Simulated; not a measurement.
# C3H6FNSi: a spread of methods and bases

Aim: run C3H6FNSi under a spread of inputs, and see what each costs and gives.

Program: an electronic-structure code, Gaussian basis. Level of theory: the settings change from run to run. These are calculated values, not measurements.

## 1. The relaxed structure

The structure was relaxed beforehand with PBE0-D4 in a triple-zeta def2 set.

SMILES `C[C@@H]1C=N[Si@H]1F`, 12 atoms, charge 0, spin multiplicity 1.

Atoms are counted from 1 here; the program's logs count them from 0.

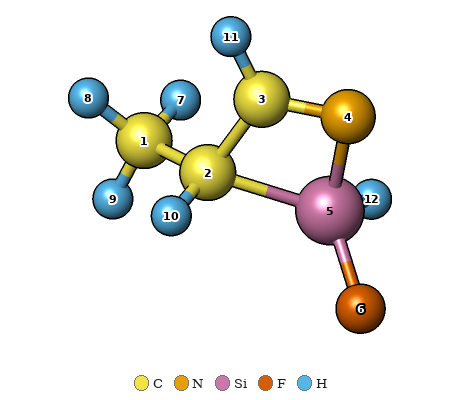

The geometry (carbon yellow, nitrogen amber, silicon pink, fluorine orange, hydrogen blue); atoms are numbered from 1 in the order of the file.

Geometry (Å):

| atom | x (Å) | y (Å) | z (Å) |
| --- | --- | --- | --- |
| C1 | 0.97725 | -1.10343 | -0.55572 |
| C2 | 0.44877 | 0.05429 | 0.26966 |
| C3 | -0.76470 | -0.21202 | 1.15133 |
| N4 | -1.70660 | 0.65083 | 1.01033 |
| Si5 | -0.79114 | 1.33324 | -0.33522 |
| F6 | -0.41951 | 2.87841 | -0.23392 |
| H7 | 0.20152 | -1.52865 | -1.19751 |
| H8 | 1.35638 | -1.90853 | 0.08058 |
| H9 | 1.79768 | -0.78019 | -1.19930 |
| H10 | 1.24339 | 0.50513 | 0.87384 |
| H11 | -0.84466 | -1.07212 | 1.82974 |
| H12 | -1.42148 | 1.12784 | -1.65970 |

## 2. r2SCAN0/aug-cc-pVDZ

Options: coordinates scaled by 1.25, finite nuclei, D3(BJ) dispersion, relativity set to none, the search for lower states set to off.

in.yaml reads:

```yaml
crystal:
  periodic: [false, false, false]
  atoms:
    - {symbol: C, position_ang: [1.221563, -1.379293, -0.694652]}
    - {symbol: C, position_ang: [0.560967, 0.067865, 0.337080]}
    - {symbol: C, position_ang: [-0.955880, -0.265020, 1.439161]}
    - {symbol: N, position_ang: [-2.133251, 0.813538, 1.262910]}
    - {symbol: Si, position_ang: [-0.988927, 1.666545, -0.419030]}
    - {symbol: F, position_ang: [-0.524381, 3.598007, -0.292406]}
    - {symbol: H, position_ang: [0.251899, -1.910807, -1.496887]}
    - {symbol: H, position_ang: [1.695469, -2.385664, 0.100722]}
    - {symbol: H, position_ang: [2.247106, -0.975234, -1.499125]}
    - {symbol: H, position_ang: [1.554237, 0.631409, 1.092303]}
    - {symbol: H, position_ang: [-1.055831, -1.340151, 2.287171]}
    - {symbol: H, position_ang: [-1.776848, 1.409802, -2.074623]}
basis:
  gaussian: {orbitals: aug-cc-pVDZ, nuclear_model: gaussian}
hamiltonian: {xc: {name: r2SCAN0}, dispersion: d3bj, pseudopotentials: {relativity: none}}
scf: {lower_state_search: off}
```

Command:

```
> dft run in.yaml --threads 4 --pin off --events-out ev --progress --plain --max-ram 10444MiB
```

Log:

```text
Warning: the engine holds no damping parameters fitted to this dispersion correction and functional, so the run takes those fitted to r2scan0 beside the three-body term, which d3bj leaves out (hamiltonian.dispersion, under Limitations)
Functional definition: r2SCAN0
  name "r2SCAN0"
  cite "Bursch, Neugebauer, Ehlert & Grimme, J. Chem. Phys. 156, 134105 (2022) doi:10.1063/5.0086040"
  cite "Furness, Kaplan, Ning, Perdew & Sun, J. Phys. Chem. Lett. 11, 8208 (2020) doi:10.1021/acs.jpclett.0c02405"
  cite "Furness, Kaplan, Ning, Perdew & Sun, J. Phys. Chem. Lett. 11, 9248 (2020) doi:10.1021/acs.jpclett.0c03077"
  parent r2scan
  parameter a = 0.25
  parameter k0 = 0.174
  parameter k1 = 0.065
  parameter a1 = 4.9479
  exchange = (1 - a)*r2scan_x(k0 = k0, k1 = k1, a1 = a1) + a*exact_x
  correlation = r2scan_c
these checks for a lower state are left out or cut short: stability, starts, cluster_reference, orbital_swaps, neighbouring_geometries, increment
1832 factors; their error is unknown
mean field evaluation 1: about -15268.3831 eV, gradient 5.9e1 eV
mean field evaluation 2: about -15243.1418 eV, gradient 1.1e2 eV
mean field evaluation 4: about -15276.6357 eV, gradient 1.0e1 eV
mean field evaluation 8: about -15276.8865 eV, gradient 1.9e-1 eV
mean field evaluation 16: about -15276.9327 eV, gradient 2.1e-3 eV
mean field -15276.93269571 eV, -561.4169214903 hartree, gradient 2.6e-6 eV, S^2 0.000000; 0 other end points of the search recorded, 0 dependent functions left out
reference -15276.93272152 eV, -561.4169224389 hartree; 27, 27 occupied and 169, 169 virtual orbitals, 1832 factors
Total energy: -15277.03156372 eV, -561.4205548228 hartree
Checks for a lower state left out: stability, starts, cluster_reference, orbital_swaps, neighbouring_geometries, increment
```

It took 3.5 s on 4 threads of Arm Neoverse V1, shared host.

## 3. BHLYP/aug-cc-pVTZ

Set apart from the defaults: atoms shaken by 0.03 Å, D3(BJ) dispersion.

in.yaml reads:

```yaml
crystal:
  periodic: [false, false, false]
  atoms:
    - {symbol: C, position_ang: [0.982809, -1.140685, -0.505216]}
    - {symbol: C, position_ang: [0.497011, 0.058207, 0.260607]}
    - {symbol: C, position_ang: [-0.762269, -0.193752, 1.095775]}
    - {symbol: N, position_ang: [-1.723480, 0.670967, 1.030073]}
    - {symbol: Si, position_ang: [-0.786264, 1.252773, -0.344657]}
    - {symbol: F, position_ang: [-0.438000, 2.970481, -0.193115]}
    - {symbol: H, position_ang: [0.207387, -1.501347, -1.228125]}
    - {symbol: H, position_ang: [1.362061, -1.832643, 0.082156]}
    - {symbol: H, position_ang: [1.827569, -0.783369, -1.232697]}
    - {symbol: H, position_ang: [1.229905, 0.513590, 0.845335]}
    - {symbol: H, position_ang: [-0.862670, -1.075338, 1.848282]}
    - {symbol: H, position_ang: [-1.433936, 1.141059, -1.701214]}
basis:
  gaussian: {orbitals: aug-cc-pVTZ}
hamiltonian: {xc: {name: BHLYP}, dispersion: d3bj}
output: {forces: true}
```

Launched as before.

Log, shortened:

```text
Functional definition: BHLYP
  name "BHLYP"
  cite "Becke, J. Chem. Phys. 98, 1372 (1993) doi:10.1063/1.464304"
  cite "Becke, Phys. Rev. A 38, 3098 (1988) doi:10.1103/PhysRevA.38.3098"
  cite "Lee, Yang & Parr, Phys. Rev. B 37, 785 (1988) doi:10.1103/PhysRevB.37.785"
[...]
1886 factors; their error is unknown
[...]
mean field -15292.61841462 eV, -561.9933610281 hartree, gradient 2.8e-5 eV, S^2 0.000000; 0 other end points of the search recorded, 0 dependent functions left out
[...]
reference -15292.61863948 eV, -561.9933692916 hartree; 27, 27 occupied and 391, 391 virtual orbitals, 1886 factors
Total energy: -15292.99619611 eV, -562.0072442420 hartree
Atom 0 at     0.982809    -1.140685    -0.505216 Å, force    -0.377949     4.153388    -5.507034 eV/Å
Atom 1 at     0.497011     0.058207     0.260607 Å, force    -2.281910    -0.582678    -0.683571 eV/Å
Atom 2 at    -0.762269    -0.193752     1.095775 Å, force    -1.119202    -1.469197     3.283319 eV/Å
Atom 3 at    -1.723480     0.670967     1.030073 Å, force     1.947934    -0.941858    -1.261145 eV/Å
Atom 4 at    -0.786264     1.252773    -0.344657 Å, force    -0.166886     4.724557    -0.671526 eV/Å
Atom 5 at    -0.438000     2.970481    -0.193115 Å, force    -0.541202    -3.511225    -0.396773 eV/Å
Atom 6 at     0.207387    -1.501347    -1.228125 Å, force     0.680529    -0.054898     1.112667 eV/Å
Atom 7 at     1.362061    -1.832643     0.082156 Å, force     1.454868    -3.412400     2.524238 eV/Å
Atom 8 at     1.827569    -0.783369    -1.232697 Å, force    -1.420669    -0.769094     1.527422 eV/Å
Atom 9 at     1.229905     0.513590     0.845335 Å, force     1.058164     0.611004     0.893229 eV/Å
Atom 10 at    -0.862670    -1.075338     1.848282 Å, force     0.377376     1.334483    -1.492659 eV/Å
Atom 11 at    -1.433936     1.141059    -1.701214 Å, force     0.388948    -0.082082     0.671834 eV/Å
Dipole moment:     0.458541    -0.729866    -0.169733 e Å
```

Run time: 15 s. Hardware: 4 threads of Arm Neoverse V1, shared host; peak memory 2.2 GiB.

Largest force 6.908 eV/Å, dipole 4.22 D.

## 4. B97M-V/def2-TZVP

This run has unrestricted orbitals, relativity set to scalar.

in.yaml reads:

```yaml
crystal:
  periodic: [false, false, false]
  atoms:
    - {symbol: C, position_ang: [0.977250, -1.103434, -0.555722]}
    - {symbol: C, position_ang: [0.448774, 0.054292, 0.269664]}
    - {symbol: C, position_ang: [-0.764704, -0.212016, 1.151329]}
    - {symbol: N, position_ang: [-1.706601, 0.650831, 1.010328]}
    - {symbol: Si, position_ang: [-0.791141, 1.333236, -0.335224]}
    - {symbol: F, position_ang: [-0.419505, 2.878406, -0.233925]}
    - {symbol: H, position_ang: [0.201519, -1.528646, -1.197510]}
    - {symbol: H, position_ang: [1.356375, -1.908531, 0.080578]}
    - {symbol: H, position_ang: [1.797685, -0.780187, -1.199300]}
    - {symbol: H, position_ang: [1.243390, 0.505128, 0.873843]}
    - {symbol: H, position_ang: [-0.844665, -1.072121, 1.829736]}
    - {symbol: H, position_ang: [-1.421478, 1.127841, -1.659698]}
basis:
  gaussian: {orbitals: def2-TZVP}
magnetization: {spin_polarized: true, initial_magnetization: 0}
hamiltonian: {xc: {name: B97M-V}, pseudopotentials: {relativity: scalar}}
output: {forces: true}
```

Same command.

Log, shortened:

```text
Functional definition: B97M-V
  name "B97M-V"
  cite "Mardirossian & Head-Gordon, J. Chem. Phys. 142, 074111 (2015) doi:10.1063/1.4907719"
  cite "Becke, J. Chem. Phys. 107, 8554 (1997) doi:10.1063/1.475007"
  cite "Vydrov & Van Voorhis, J. Chem. Phys. 133, 244103 (2010) doi:10.1063/1.3521275"
  # Of w^i u^j: cxij and so on, Table III.
[...]
  gx(w, u) = cx00 + cx01*u + cx02*u^2 + (cx10 + cx11*u)*w
  gss(w, u) = css00 + css02*u^2 + css10*w + (css32*w^3 + css42*w^4)*u^2
  gos(w, u) = cos00 + cos01*u + cos03*u^3 + cos10*w + cos32*w^3*u^2
[...]
      + integral(e_c_pw_mod_opposite_spin*gos(b97_w_opposite, b97_u_opposite)) + vv10(b, c)
1367 factors; their error is unknown
[...]
mean field -15313.53402681 eV, -562.7619955989 hartree, gradient 7.9e-5 eV, S^2 0.000000; 0 other end points of the search recorded, 0 dependent functions left out
[...]
Atom 2 at    -0.764704    -0.212016     1.151329 Å, force     0.050394     0.057392    -0.063997 eV/Å
Atom 3 at    -1.706601     0.650831     1.010328 Å, force     0.006216     0.005555    -0.045248 eV/Å
Atom 4 at    -0.791141     1.333236    -0.335224 Å, force     0.094352     0.087842     0.154136 eV/Å
Atom 5 at    -0.419505     2.878406    -0.233925 Å, force    -0.071483    -0.258334    -0.012292 eV/Å
Atom 6 at     0.201519    -1.528646    -1.197510 Å, force     0.118575     0.069073     0.102079 eV/Å
Atom 7 at     1.356375    -1.908531     0.080578 Å, force    -0.053506     0.110504    -0.107676 eV/Å
Atom 8 at     1.797685    -0.780187    -1.199300 Å, force    -0.132464    -0.071112     0.099851 eV/Å
Atom 9 at     1.243390     0.505128     0.873843 Å, force    -0.093795    -0.068447    -0.081246 eV/Å
Atom 10 at    -0.844665    -1.072121     1.829736 Å, force     0.021867     0.086622    -0.080534 eV/Å
Atom 11 at    -1.421478     1.127841    -1.659698 Å, force     0.017521     0.002921     0.042575 eV/Å
Dipole moment:     0.434241    -0.406277    -0.121029 e Å
```

It took 18 s on 4 threads of Arm Neoverse V1, shared host.

Largest force 0.268 eV/Å, dipole 2.91 D, ⟨S²⟩ 0.000.

## 5. B2PLYP/6-31G*

Set apart from the defaults: atoms shaken by 0.08 Å.

in.yaml reads:

```yaml
crystal:
  periodic: [false, false, false]
  atoms:
    - {symbol: C, position_ang: [1.000851, -1.148177, -0.428356]}
    - {symbol: C, position_ang: [0.470662, 0.134242, 0.031281]}
    - {symbol: C, position_ang: [-0.742917, -0.154058, 1.115674]}
    - {symbol: N, position_ang: [-1.836996, 0.630577, 1.012442]}
    - {symbol: Si, position_ang: [-0.771430, 1.316351, -0.328232]}
    - {symbol: F, position_ang: [-0.284009, 2.819784, -0.175373]}
    - {symbol: H, position_ang: [0.294176, -1.466266, -1.073758]}
    - {symbol: H, position_ang: [1.305005, -1.872434, 0.038734]}
    - {symbol: H, position_ang: [1.737841, -0.834671, -1.247263]}
    - {symbol: H, position_ang: [1.179610, 0.572707, 0.810955]}
    - {symbol: H, position_ang: [-0.816695, -1.079700, 1.904859]}
    - {symbol: H, position_ang: [-1.343776, 1.190633, -1.809671]}
basis:
  gaussian: {orbitals: "6-31G*"}
hamiltonian: {xc: {name: B2PLYP}}
output: {forces: true}
```

Launched as before.

Log, shortened:

```text
Functional definition: B2PLYP
  name "B2PLYP"
  cite "Grimme, J. Chem. Phys. 124, 034108 (2006) doi:10.1063/1.2148954"
  cite "Becke, Phys. Rev. A 38, 3098 (1988) doi:10.1103/PhysRevA.38.3098"
  cite "Lee, Yang & Parr, Phys. Rev. B 37, 785 (1988) doi:10.1103/PhysRevB.37.785"
[...]
1055 factors; integrals over basis functions are off by at most 8.4e-4 eV
[...]
mean field -15272.65961249 eV, -561.2598885786 hartree, gradient 2.2e-6 eV, S^2 0.000000; 0 other end points of the search recorded, 0 dependent functions left out
10 core orbitals not correlated: weight in the atoms' cores, before any rotation towards them, 1.000 or more for the frozen orbitals, at most 0.000 for the correlated occupied ones
reference -15272.65975717 eV, -561.2598938954 hartree; 17, 17 occupied and 79, 79 virtual orbitals, 1055 factors
second order -27.33050003 eV of doubles, -0.00000000 eV of singles
[...]
Atom 2 at    -0.742917    -0.154058     1.115674 Å, force    -2.762908    -1.153701     1.417391 eV/Å
Atom 3 at    -1.836996     0.630577     1.012442 Å, force     3.804666    -0.586508    -1.119621 eV/Å
Atom 4 at    -0.771430     1.316351    -0.328232 Å, force    -3.267779     0.845828    -2.989298 eV/Å
Atom 5 at    -0.284009     2.819784    -0.175373 Å, force     0.129197     0.748469     0.296059 eV/Å
Atom 6 at     0.294176    -1.466266    -1.073758 Å, force    -2.857516    -1.976309    -2.151334 eV/Å
Atom 7 at     1.305005    -1.872434     0.038734 Å, force     3.576010    -7.404357     6.458082 eV/Å
Atom 8 at     1.737841    -0.834671    -1.247263 Å, force     0.014000    -0.779557     1.289965 eV/Å
Atom 9 at     1.179610     0.572707     0.810955 Å, force    -0.261432     0.075124    -1.215560 eV/Å
Atom 10 at    -0.816695    -1.079700     1.904859 Å, force     0.736759     1.970613    -1.909569 eV/Å
Atom 11 at    -1.343776     1.190633    -1.809671 Å, force     0.297287     0.146613     1.580646 eV/Å
Dipole moment:     0.463648    -0.465201    -0.079945 e Å
```

Wall time 4.5 s (4 threads of Arm Neoverse V1, shared host).

Largest force 12.570 eV/Å, dipole 3.18 D.

## 6. PBE-QIDH/def2-SVPD

This run has atoms shaken by 0.08 Å.

in.yaml reads:

```yaml
crystal:
  periodic: [false, false, false]
  atoms:
    - {symbol: C, position_ang: [0.926526, -1.136417, -0.468995]}
    - {symbol: C, position_ang: [0.338327, 0.102641, 0.245654]}
    - {symbol: C, position_ang: [-0.658313, -0.262300, 1.340084]}
    - {symbol: N, position_ang: [-1.700035, 0.607511, 0.949807]}
    - {symbol: Si, position_ang: [-0.764822, 1.406819, -0.447974]}
    - {symbol: F, position_ang: [-0.565694, 2.895103, -0.206311]}
    - {symbol: H, position_ang: [-0.030982, -1.576140, -1.218530]}
    - {symbol: H, position_ang: [1.290149, -1.801646, 0.056169]}
    - {symbol: H, position_ang: [1.750761, -0.823247, -1.222640]}
    - {symbol: H, position_ang: [1.245514, 0.428833, 1.092717]}
    - {symbol: H, position_ang: [-0.792083, -1.092593, 1.753469]}
    - {symbol: H, position_ang: [-1.423222, 1.183608, -1.751955]}
basis:
  gaussian: {orbitals: def2-SVPD}
hamiltonian: {xc: {name: PBE-QIDH}}
```

The command is unchanged.

Log, shortened:

```text
Functional definition: PBE-QIDH
  name "PBE-QIDH"
  cite "Brémond, Sancho-García, Pérez-Jiménez & Adamo, J. Chem. Phys. 141, 031101 (2014) doi:10.1063/1.4890314"
  cite "Perdew, Burke & Ernzerhof, Phys. Rev. Lett. 77, 3865 (1996) doi:10.1103/PhysRevLett.77.3865"
[...]
1728 factors; integrals over basis functions are off by at most 9.3e-4 eV
[...]
mean field -15256.63533586 eV, -560.6710072738 hartree, gradient 2.1e-6 eV, S^2 0.000000; 0 other end points of the search recorded, 0 dependent functions left out; unrestricted orbitals would lower it
10 core orbitals not correlated: weight in the atoms' cores, before any rotation towards them, 1.000 or more for the frozen orbitals, at most 0.000 for the correlated occupied ones
reference -15256.63535270 eV, -560.6710078928 hartree; 17, 17 occupied and 148, 148 virtual orbitals, 1728 factors
second order -27.86036309 eV of doubles, -0.00000000 eV of singles
Total energy: -15265.92214040 eV, -561.0122910459 hartree
```

Run time: 5 s. Hardware: 4 threads of Arm Neoverse V1, shared host.

## 7. B2GP-PLYP/cc-pVDZ

Set apart from the defaults: charge +1, multiplicity 2, atoms shaken by 0.03 Å.

in.yaml reads:

```yaml
crystal:
  periodic: [false, false, false]
  atoms:
    - {symbol: C, position_ang: [1.000394, -1.118239, -0.551237]}
    - {symbol: C, position_ang: [0.416015, 0.055946, 0.281600]}
    - {symbol: C, position_ang: [-0.745341, -0.246018, 1.102999]}
    - {symbol: N, position_ang: [-1.705691, 0.605884, 0.954082]}
    - {symbol: Si, position_ang: [-0.770948, 1.308699, -0.313389]}
    - {symbol: F, position_ang: [-0.464301, 2.779974, -0.256549]}
    - {symbol: H, position_ang: [0.166289, -1.502142, -1.213419]}
    - {symbol: H, position_ang: [1.302385, -1.913832, 0.106357]}
    - {symbol: H, position_ang: [1.806464, -0.792491, -1.194061]}
    - {symbol: H, position_ang: [1.233089, 0.516242, 0.901201]}
    - {symbol: H, position_ang: [-0.887531, -1.061644, 1.772537]}
    - {symbol: H, position_ang: [-1.432032, 1.102295, -1.658789]}
basis:
  gaussian: {orbitals: cc-pVDZ}
total_charge: 1
magnetization: {spin_polarized: true, initial_magnetization: 1}
hamiltonian: {xc: {name: B2GP-PLYP}}
```

Same command.

Log, shortened:

```text
Functional definition: B2GP-PLYP
  name "B2GP-PLYP"
  cite "Karton, Tarnopolsky, Lamère, Schatz & Martin, J. Phys. Chem. A 112, 12868 (2008) doi:10.1021/jp801805p"
  cite "Becke, Phys. Rev. A 38, 3098 (1988) doi:10.1103/PhysRevA.38.3098"
  cite "Lee, Yang & Parr, Phys. Rev. B 37, 785 (1988) doi:10.1103/PhysRevB.37.785"
[...]
1099 factors; integrals over basis functions are off by at most 8.2e-4 eV
[...]
mean field -15261.42446909 eV, -560.8470046739 hartree, gradient 7.8e-6 eV, S^2 0.772806; 3 other end points of the search recorded, 0 dependent functions left out
10 core orbitals not correlated: weight in the atoms' cores, before any rotation towards them, 1.000 or more for the frozen orbitals, at most 0.000 for the correlated occupied ones
reference -15261.42458555 eV, -560.8470089538 hartree; 17, 16 occupied and 91, 92 virtual orbitals, 1099 factors
second order -25.44539684 eV of doubles, -0.00000000 eV of singles
Total energy: -15270.58492841 eV, -561.1836453448 hartree
```

It took 5.5 s on 4 threads of Arm Neoverse V1, shared host.

⟨S²⟩ 0.773.

## 8. PBE0/cc-pVTZ-DK

Options: atoms shaken by 0.03 Å, finite nuclei, D4 dispersion.

in.yaml reads:

```yaml
crystal:
  periodic: [false, false, false]
  atoms:
    - {symbol: C, position_ang: [0.962069, -1.105445, -0.565693]}
    - {symbol: C, position_ang: [0.478854, 0.054209, 0.259633]}
    - {symbol: C, position_ang: [-0.845744, -0.275788, 1.160084]}
    - {symbol: N, position_ang: [-1.654978, 0.614260, 0.999334]}
    - {symbol: Si, position_ang: [-0.797492, 1.368041, -0.320952]}
    - {symbol: F, position_ang: [-0.412819, 2.889329, -0.203150]}
    - {symbol: H, position_ang: [0.213900, -1.535492, -1.239443]}
    - {symbol: H, position_ang: [1.374313, -1.895259, 0.029943]}
    - {symbol: H, position_ang: [1.839986, -0.822718, -1.193398]}
    - {symbol: H, position_ang: [1.295377, 0.534548, 0.847419]}
    - {symbol: H, position_ang: [-0.846051, -1.059992, 1.872200]}
    - {symbol: H, position_ang: [-1.413939, 1.085471, -1.671410]}
basis:
  gaussian: {orbitals: cc-pVTZ-DK, nuclear_model: gaussian}
hamiltonian: {xc: {name: PBE0}, dispersion: d4}
output: {forces: true}
```

The command is unchanged.

Log, shortened:

```text
Functional definition: PBE0
  name "PBE0"
  cite "Adamo & Barone, J. Chem. Phys. 110, 6158 (1999) doi:10.1063/1.478522"
  cite "Perdew, Burke & Ernzerhof, Phys. Rev. Lett. 77, 3865 (1996) doi:10.1103/PhysRevLett.77.3865"
  parent pbe
[...]
1491 factors; their error is unknown
[...]
mean field -15306.23264446 eV, -562.4936747469 hartree, gradient 5.4e-5 eV, S^2 0.000000; 0 other end points of the search recorded, 0 dependent functions left out
[...]
reference -15306.23267480 eV, -562.4936758619 hartree; 27, 27 occupied and 241, 241 virtual orbitals, 1491 factors
Total energy: -15306.45982895 eV, -562.5020236228 hartree
Relativity: scalar
Atom 0 at     0.962069    -1.105445    -0.565693 Å, force     1.138836     0.546129    -1.156104 eV/Å
Atom 1 at     0.478854     0.054209     0.259633 Å, force    -1.105316    -0.204754     0.637813 eV/Å
Atom 2 at    -0.845744    -0.275788     1.160084 Å, force     5.715451    -0.573844    -1.133970 eV/Å
Atom 3 at    -1.654978     0.614260     0.999334 Å, force    -4.827343     3.121035     0.266617 eV/Å
Atom 4 at    -0.797492     1.368041    -0.320952 Å, force     0.742004    -1.947313    -0.706689 eV/Å
Atom 5 at    -0.412819     2.889329    -0.203150 Å, force     0.000051     0.858917     0.086792 eV/Å
Atom 6 at     0.213900    -1.535492    -1.239443 Å, force    -0.043648     0.141899     0.163752 eV/Å
Atom 7 at     1.374313    -1.895259     0.029943 Å, force    -0.027737    -0.639996     0.643284 eV/Å
Atom 8 at     1.839986    -0.822718    -1.193398 Å, force    -0.641473     0.034868     0.151176 eV/Å
Atom 9 at     1.295377     0.534548     0.847419 Å, force    -0.579656    -0.516520    -0.099900 eV/Å
Atom 10 at    -0.846051    -1.059992     1.872200 Å, force    -0.420898    -1.160812     0.720065 eV/Å
Atom 11 at    -1.413939     1.085471    -1.671410 Å, force     0.049728     0.340391     0.427164 eV/Å
Dipole moment:     0.329339    -0.331428    -0.106535 e Å
```

Run time: 5.5 s. Hardware: 4 threads of Arm Neoverse V1, shared host; peak memory 0.84 GiB.

Largest force 5.855 eV/Å, dipole 2.30 D.

[end of part 1 of 2]
